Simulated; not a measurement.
# GeNO+ (triplet): correlated methods under varied settings

Aim: run GeNO+ (triplet) at one geometry under a spread of methods and options, and see what each costs and gives.

Program: an electronic-structure code, Gaussian basis. Level of theory: the settings change from run to run. These are calculated values, not measurements.

27 further runs of the same task are left out: 12 that didn't finish, 15 set aside as unsound or not needed.

### 1 The system

The geometry is a PBE0/def2-TZVP stationary point (not a proven minimum) of the parent state, kept for this charge and spin. No spin-orbit coupling is included. The filled d shell of Ge may be among the frozen orbitals whatever the setting's name suggests; the logs give the count.

3 atoms, charge 1, spin multiplicity 3.

Atoms are counted from 1 here; the program's logs count them from 0.

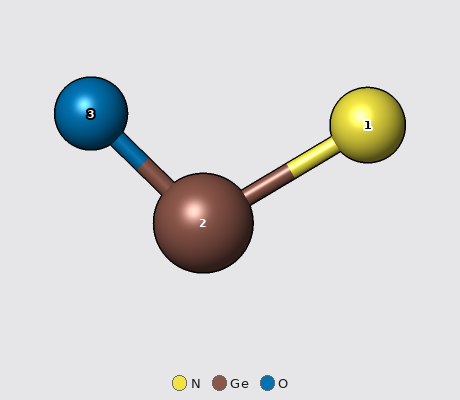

The structure; nitrogen yellow, germanium brown, oxygen blue; atoms are numbered from 1 in the order of the file.

Geometry (Å):

```
atom    x (Å)     y (Å)     z (Å)
  N1  0.00000  -0.65590   1.70096
 Ge2  0.00000   0.31902  -0.06225
  O3  0.00000  -0.87418  -1.20648
```

### 2 HF/cc-pVDZ

File in.yaml:

```yaml
crystal:
  periodic: [false, false, false]
  atoms:
    - {symbol: N, position_ang: [0.000000, -0.655903, 1.700962]}
    - {symbol: Ge, position_ang: [0.000000, 0.319017, -0.062250]}
    - {symbol: O, position_ang: [0.000000, -0.874178, -1.206483]}
basis:
  gaussian: {orbitals: cc-pVDZ}
total_charge: 1
magnetization: {spin_polarized: false, initial_magnetization: 2}
hamiltonian: {xc: hf}
output: {orbitals: {seedname: orbitals}}
```

Launch:

```bash
$ dft run in.yaml --threads 1 --pin off --events-out ev --progress --plain --max-ram 2393MiB
```

Output:

```text
Functional definition: HF
  name "HF"
  cite "Fock, Z. Phys. 61, 126 (1930) doi:10.1007/BF01340294"
  parent pbe
  exchange = exact_x
  correlation = 0
594 factors; integrals over basis functions are off by at most 4.0e-4 eV
mean field evaluation 1: about -59964.1171 eV, gradient 7.3e1 eV
mean field evaluation 2: about -59964.1264 eV, gradient 7.3e1 eV
mean field evaluation 4: about -59965.5380 eV, gradient 4.9e1 eV
mean field evaluation 8: about -59977.3874 eV, gradient 1.8e0 eV
mean field evaluation 16: about -59977.4922 eV, gradient 5.8e-3 eV
mean field evaluation 32: about -59974.4409 eV, gradient 1.6e1 eV
mean field evaluation 64: about -59976.3798 eV, gradient 3.9e0 eV
mean field evaluation 96: about -59975.6232 eV, gradient 1.9e0 eV
mean field evaluation 128: about -59971.6435 eV, gradient 2.1e1 eV
mean field evaluation 160: about -59976.2720 eV, gradient 7.2e-1 eV
mean field evaluation 192: about -59976.1397 eV, gradient 1.4e0 eV
mean field evaluation 224: about -59976.7005 eV, gradient 2.0e0 eV
mean field evaluation 256: about -59976.5270 eV, gradient 5.8e-1 eV
mean field evaluation 288: about -59967.4224 eV, gradient 3.0e1 eV
mean field evaluation 320: about -59973.4775 eV, gradient 1.5e1 eV
mean field evaluation 352: about -59964.1172 eV, gradient 7.3e1 eV
mean field evaluation 384: about -59969.0659 eV, gradient 1.1e1 eV
mean field -59977.49216700 eV, -2204.1321829328 hartree, gradient 1.1e-5 eV, S^2 2.000000; 3 other end points of the search recorded, 0 dependent functions left out
reference -59977.49216700 eV, -2204.1321829328 hartree; 24, 22 occupied and 31, 33 virtual orbitals, 594 factors
Total energy: -59977.49216700 eV, -2204.1321829328 hartree
```

Run time: 4.8 s. Hardware: 1 thread of Arm Neoverse V1, shared host.

### 3 CCSD(T) on ROHF/6-31G

in.yaml, as its differences from that of step 2:

```diff
@@ -7,6 +7,6 @@
 basis:
-  gaussian: {orbitals: cc-pVDZ}
+  gaussian: {orbitals: 6-31G}
 total_charge: 1
 magnetization: {spin_polarized: false, initial_magnetization: 2}
-hamiltonian: {xc: hf}
-output: {orbitals: {seedname: orbitals}}
+correlation: {method: ccsd_t, electrons: outside_noble_gas}
+scf: {omitted_lower_state_checks: [cluster_reference]}
```

Same command.

Output (excerpt; [...] marks lines left out):

```text
Functional definition: HF
  name "HF"
  cite "Fock, Z. Phys. 61, 126 (1930) doi:10.1007/BF01340294"
  parent pbe
[...]
460 factors; integrals over basis functions are off by at most 5.4e-4 eV
[...]
mean field -59967.89501362 eV, -2203.7794940513 hartree, gradient 2.1e-6 eV, S^2 2.000000; 10 other end points of the search recorded, 0 dependent functions left out
16 core orbitals not correlated: weight in the atoms' cores, before any rotation towards them, 0.984 or more for the frozen orbitals, at most 0.015 for the correlated occupied ones
reference -59967.89501362 eV, -2203.7794940513 hartree; 8, 6 occupied and 23, 25 virtual orbitals, 460 factors
second order -7.75039323 eV of doubles, -0.06295412 eV of singles
cycle   1  -7.05711436 eV  change    7.6e-1 eV  update   2.2e-1
[...]
cycle  22  -8.33564943 eV  change    8.1e-6 eV  update   1.7e-5
perturbative correction -0.49151789 eV, -0.0180629494 hartree
WARN: the results are in doubt because among natural orbitals full CI differs from the method by -0.085 eV
Total energy: -59976.72218094 eV, -2204.1038864672 hartree
In doubt: among natural orbitals full CI differs from the method by -0.085 eV
Checks for a lower state left out: cluster_reference
```

Wall time 5.5 s (1 thread of Arm Neoverse V1, shared host).

From the report: correlation -8.8272 eV; T1 0.084; largest double amplitude 0.21. Mind the lines of doubt at the end of the log.

### 4 NEVPT2(2,4)/cc-pVDZ

File in.yaml:

```yaml
crystal:
  periodic: [false, false, false]
  atoms:
    - {symbol: N, position_ang: [0.000000, -0.655903, 1.700962]}
    - {symbol: Ge, position_ang: [0.000000, 0.319017, -0.062250]}
    - {symbol: O, position_ang: [0.000000, -0.874178, -1.206483]}
basis:
  gaussian: {orbitals: cc-pVDZ, point_charges: [{charge: 1.00, position_ang: [3.293, 0.805, -0.710]}]}
total_charge: 1
magnetization: {spin_polarized: false, initial_magnetization: 2}
hamiltonian: {pseudopotentials: {relativity: none}}
correlation: {method: sc_nevpt2, electrons: outside_noble_gas, active_space: {window: {electrons: 2, orbitals: 4}, states: [{multiplicity: 3, weights: [1, 1]}]}}
output: {forces: true}
```

The command is unchanged.

Output (excerpt; [...] marks lines left out):

```text
Functional definition: HF
  name "HF"
  cite "Fock, Z. Phys. 61, 126 (1930) doi:10.1007/BF01340294"
  parent pbe
[...]
1039 factors; integrals over basis functions are off by at most 1.2e-7 eV
[...]
mean field -59973.36416815 eV, -2203.9804817733 hartree, gradient 1.6e-6 eV, S^2 2.000000; 15 other end points of the search recorded, 0 dependent functions left out
reference -59973.36416815 eV, -2203.9804817733 hartree; 24, 22 occupied and 31, 33 virtual orbitals, 1039 factors
state -59973.34204703 eV, -2203.9796688370 hartree
state -59972.83492855 eV, -2203.9610325767 hartree
state -59973.34204703 eV, -2203.9796688370 hartree; corrected -59981.56192394 eV, -2204.2817437419 hartree
state -59972.83492855 eV, -2203.9610325767 hartree; corrected -59980.83243670 eV, -2204.2549355803 hartree
state -59972.97877942 eV, -2203.9663189987 hartree
state -59970.84242046 eV, -2203.8878092551 hartree
[...]
state -59972.97877942 eV, -2203.9663189987 hartree; corrected -59984.35936858 eV, -2204.3845479361 hartree
state -59970.84242046 eV, -2203.8878092551 hartree; corrected -59981.74783574 eV, -2204.2885758745 hartree
the orbitals are reached from a further start. From the first start the search ends at -59973.08848779 eV, -2203.9703507068 hartree
[...]
WARN: the results are in doubt because another end's mean lies 1.178 eV lower, and its corrected mean 1.856 eV higher
WARN: the results are in doubt because close orbitals or states may skew the forces
Total energy: -59983.05360216 eV, -2204.3365619053 hartree
Atom 0 at     0.000000    -0.655903     1.700962 Å, force    -0.134239     0.067497    -0.159200 eV/Å
Atom 1 at     0.000000     0.319017    -0.062250 Å, force    -1.013433     0.653240     1.325895 eV/Å
Atom 2 at     0.000000    -0.874178    -1.206483 Å, force     0.193850    -0.831006    -0.839837 eV/Å
Dipole moment:    -0.239352     0.274075     0.666380 e Å
In doubt: another end's mean lies 1.178 eV lower, and its corrected mean 1.856 eV higher
In doubt: close orbitals or states may skew the forces
```

It took 24 s on 1 thread of Arm Neoverse V1, shared host.

From the report: 16 determinants; active occupations (of the averaged states) 1.00, 0.50, 0.50, 0.00. The program marks this result as in doubt; its last lines say why.

### 5 CASSCF(4,3)/cc-pVDZ

File in.yaml:

```yaml
crystal:
  periodic: [false, false, false]
  atoms:
    - {symbol: N, position_ang: [0.000000, -0.655903, 1.700962]}
    - {symbol: Ge, position_ang: [0.000000, 0.319017, -0.062250]}
    - {symbol: O, position_ang: [0.000000, -0.874178, -1.206483]}
basis:
  gaussian: {orbitals: cc-pVDZ, point_charges: [{charge: -0.50, position_ang: [3.208, 0.916, 0.025]}]}
total_charge: 1
magnetization: {spin_polarized: false, initial_magnetization: 2}
correlation: {active_space: {window: {electrons: 4, orbitals: 3}}}
```

Same command.

Output (excerpt; [...] marks lines left out):

```text
Functional definition: HF
  name "HF"
  cite "Fock, Z. Phys. 61, 126 (1930) doi:10.1007/BF01340294"
  parent pbe
[...]
594 factors; integrals over basis functions are off by at most 4.2e-4 eV
[...]
mean field -59979.88537434 eV, -2204.2201316806 hartree, gradient 3.4e-6 eV, S^2 2.000000; 5 other end points of the search recorded, 0 dependent functions left out
reference -59979.88537434 eV, -2204.2201316806 hartree; 24, 22 occupied and 31, 33 virtual orbitals, 594 factors
state -59979.88537434 eV, -2204.2201316806 hartree
Total energy: -59979.88537434 eV, -2204.2201316806 hartree
```

Run time: 6 s. Hardware: 1 thread of Arm Neoverse V1, shared host.

From the report: 9 determinants; active occupations 2.00, 1.00, 1.00. With so small a space the active step adds no correlation: the energy is the mean field's.

### 6 MP2 on UHF/cc-pVDZ

File in.yaml:

```yaml
crystal:
  periodic: [false, false, false]
  atoms:
    - {symbol: N, position_ang: [0.000000, -0.655903, 1.700962]}
    - {symbol: Ge, position_ang: [0.000000, 0.319017, -0.062250]}
    - {symbol: O, position_ang: [0.000000, -0.874178, -1.206483]}
basis:
  gaussian: {orbitals: cc-pVDZ}
total_charge: 1
magnetization: {spin_polarized: true, initial_magnetization: 2}
correlation: {method: mp2, electrons: valence}
```

Launched as before.

Output (excerpt; [...] marks lines left out):

```text
Functional definition: HF
  name "HF"
  cite "Fock, Z. Phys. 61, 126 (1930) doi:10.1007/BF01340294"
  parent pbe
[...]
594 factors; integrals over basis functions are off by at most 4.0e-4 eV
[...]
mean field -59980.29693859 eV, -2204.2352563877 hartree, gradient 1.8e-6 eV, S^2 3.029735; 21 other end points of the search recorded, 0 dependent functions left out
11 core orbitals not correlated: weight in the atoms' cores, before any rotation towards them, 1.000 or more for the frozen orbitals, at most 0.000 for the correlated occupied ones
reference -59980.29693859 eV, -2204.2352563877 hartree; 13, 11 occupied and 31, 33 virtual orbitals, 594 factors
second order -7.97844146 eV of doubles, -0.00000000 eV of singles
Total energy: -59988.27538005 eV, -2204.5284587033 hartree
```

Wall time 11 s (1 thread of Arm Neoverse V1, shared host).

From the report: ⟨S²⟩ of the determinant 3.030 (pure triplet: 2.00). The determinant is far from a pure spin state, so its energy mixes those of several spin states (harmless only where they are near-degenerate, as at dissociation).

### 7 CCSD on UHF/cc-pVDZ

in.yaml, as its differences from that of step 6:

```diff
@@ -10,2 +10,2 @@
 magnetization: {spin_polarized: true, initial_magnetization: 2}
-correlation: {method: mp2, electrons: valence}
+correlation: {method: ccsd, electrons: outside_noble_gas, diis_vectors: 12}
```

Launched as before.

Output (excerpt; [...] marks lines left out):

```text
Functional definition: HF
  name "HF"
  cite "Fock, Z. Phys. 61, 126 (1930) doi:10.1007/BF01340294"
  parent pbe
[...]
594 factors; integrals over basis functions are off by at most 4.0e-4 eV
[...]
mean field -59980.29693859 eV, -2204.2352563877 hartree, gradient 1.8e-6 eV, S^2 3.029735; 29 other end points of the search recorded, 0 dependent functions left out
determinant -59980.29693859 eV, -2204.2352563877 hartree, with singles and doubles -59989.05714787 eV, -2204.5571881407 hartree
determinant -59979.85566910 eV, -2204.2190400329 hartree, with singles and doubles -59988.36745922 eV, -2204.5318425506 hartree
determinant -59979.42577973 eV, -2204.2032418901 hartree, with singles and doubles -59988.60169707 eV, -2204.5404506328 hartree
determinant -59979.08133439 eV, -2204.1905837575 hartree, with singles and doubles -59988.34915658 eV, -2204.5311699408 hartree
[...]
determinant -59978.92251879 eV, -2204.1847473915 hartree, with singles and doubles -59988.98248500 eV, -2204.5544443310 hartree
determinant -59978.85400466 eV, -2204.1822295437 hartree, with singles and doubles -59989.06334182 eV, -2204.5574157644 hartree
determinant -59977.58869147 eV, -2204.1357301419 hartree, with singles and doubles -59988.87082595 eV, -2204.5503409364 hartree
16 core orbitals not correlated: weight in the atoms' cores, before any rotation towards them, 0.979 or more for the frozen orbitals, at most 0.020 for the correlated occupied ones
reference -59980.29693859 eV, -2204.2352563877 hartree; 8, 6 occupied and 31, 33 virtual orbitals, 594 factors
second order -7.53188987 eV of doubles, -0.00000000 eV of singles
cycle   1  -8.90770234 eV  change    4.7e-7 eV  update   4.5e-6
WARN: the results are in doubt because among natural orbitals full CI differs from the method by -0.228 eV
Total energy: -59989.20464093 eV, -2204.5626084108 hartree
In doubt: among natural orbitals full CI differs from the method by -0.228 eV
```

Run time: 49 s. Hardware: 1 thread of Arm Neoverse V1, shared host.

From the report: ⟨S²⟩ of the determinant 3.030 (pure triplet: 2.00); correlation -8.9077 eV; T1 0.090; largest double amplitude 0.08. The determinant is far from a pure spin state, so its energy mixes those of several spin states (harmless only where they are near-degenerate, as at dissociation). The program marks this result as in doubt; its last lines say why.

### 8 All runs side by side

 † marks a result that the program doubts.

```
                                                                level         correlated  functions  energy (eV)   time
                                                           HF/cc-pVDZ                            55  -59977.4922  4.8 s
                                              CCSD(T) on ROHF/6-31G †  outside noble gas         47  -59976.7222  5.5 s
NEVPT2(2,4)/cc-pVDZ (mean of several states, beside a point charge) †  outside noble gas         55  -59983.0536   24 s
                          CASSCF(4,3)/cc-pVDZ (beside a point charge)                            55  -59979.8854    6 s
                                                   MP2 on UHF/cc-pVDZ            valence         55  -59988.2754   11 s
                                                CCSD on UHF/cc-pVDZ †  outside noble gas         55  -59989.2046   49 s
```

### 9 Summary of results

| quantity | value |
| --- | --- |
| runs | 6 |
| quickest | HF/cc-pVDZ, 4.8 s |
| slowest | CCSD on UHF/cc-pVDZ †, 49 s |

**Reading.** Total energies in different bases, with other cores or another treatment of relativity can't be set against each other. CCSD on UHF/cc-pVDZ † took 10 times as long as HF/cc-pVDZ; the jobs differ in more than the method.
